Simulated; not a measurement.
# Which axis? Three views of ZrPbO₃

ZrPbO₃, tetragonal, space group P4/mbm (No. 127), with a = 5.774 Å and c = 4.186 Å. The picture shows the structure after relaxing cell and atoms with PBEsol.

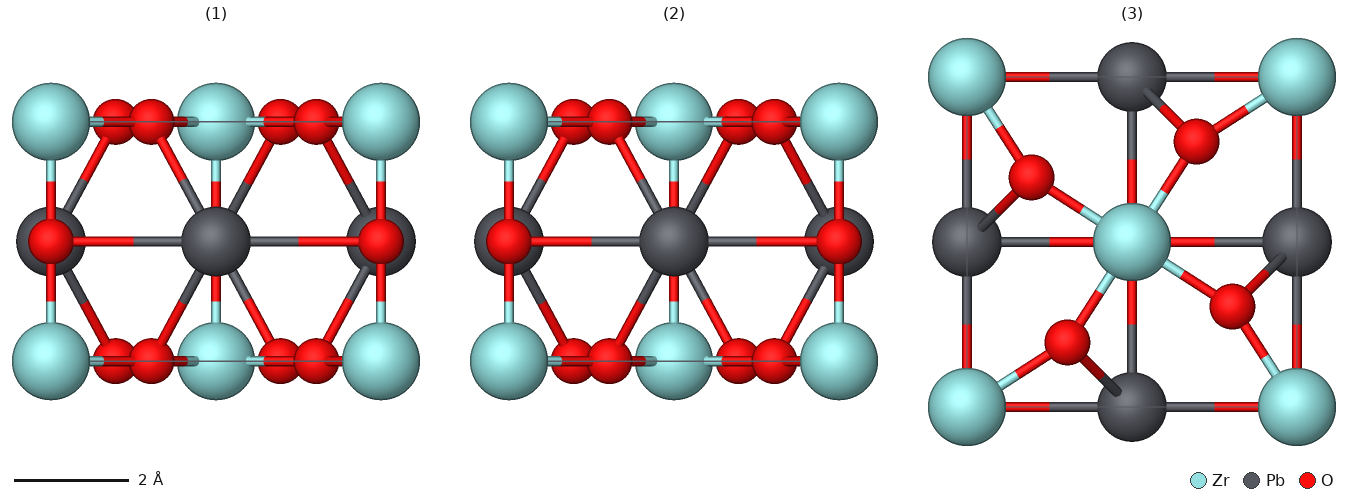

## Exercises

1. Which panel looks down c?

## Answers

1. Panel (3). Down c the outline of a tetragonal cell is a square, 5.77 Å on a side. The other two show rectangles of 5.77 by 4.19 Å.

Atoms that lie behind one another merge in such a view: the 27 balls drawn show at 17 places down a, 17 places down b and 13 places down c.

The structure is taken as given: this run doesn't tell whether it is the form that the compound takes at room conditions.

The run (cell relaxation, PBEsol, ZrPbO3, 10 atoms, k-mesh 6×6×8, cutoff 420 eV) took 14 s on 4 threads of Intel Xeon Platinum 8259CL at 2.50GHz (Skylake/Cascade Lake), shared host.
